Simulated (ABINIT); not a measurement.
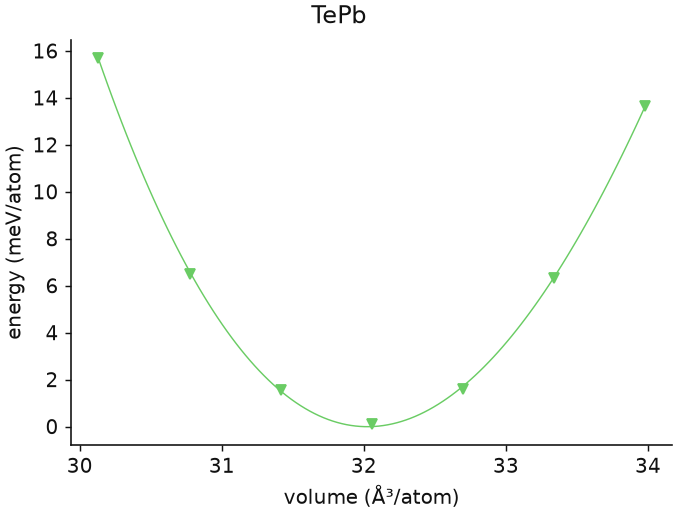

The figure shows the energy against volume for TePb, space group Pm-3m (No. 221).

Cell as given: a = 4.002 Å, b = 4.002 Å, c = 4.002 Å, α = 90.00°, β = 90.00°, γ = 90.00°; 2 atoms.

Method: plane-wave DFT, no spin polarisation; energies at scaled volumes of the given cell, shape and fractions fixed, counted from the fit's minimum, third-order Birch-Murnaghan fit (ABINIT 10.8.3). Level: PBE.

k mesh 7×7×7; occupations Fermi–Dirac; smearing width 0.05 eV; potentials JTH PAW PBE v2.0; wave cutoff 462.6 eV; program settings ecut fine grid 925.187 eV.

Give the values behind the plot as a table.

```json
{"volume (Å³/atom)": "30.13", "energy (meV/atom)": "15.69"}
{"volume (Å³/atom)": "30.77", "energy (meV/atom)": "6.50"}
{"volume (Å³/atom)": "31.41", "energy (meV/atom)": "1.56"}
{"volume (Å³/atom)": "32.05", "energy (meV/atom)": "0.12"}
{"volume (Å³/atom)": "32.70", "energy (meV/atom)": "1.62"}
{"volume (Å³/atom)": "33.34", "energy (meV/atom)": "6.34"}
{"volume (Å³/atom)": "33.98", "energy (meV/atom)": "13.64"}
```

Note: pressures at fixed basis lie under the slope of the energies; spin-orbit coupling left out, heavy elements; the cutoff is too low for a sound stress, which is left out.

Timing: the PBE equation of state behind this (2 atoms in its input) took 83 s of wall time on one thread of Arm Neoverse V1. The command was `abinit run.abi > log 2>&1`. The host was shared, so the time is rough.
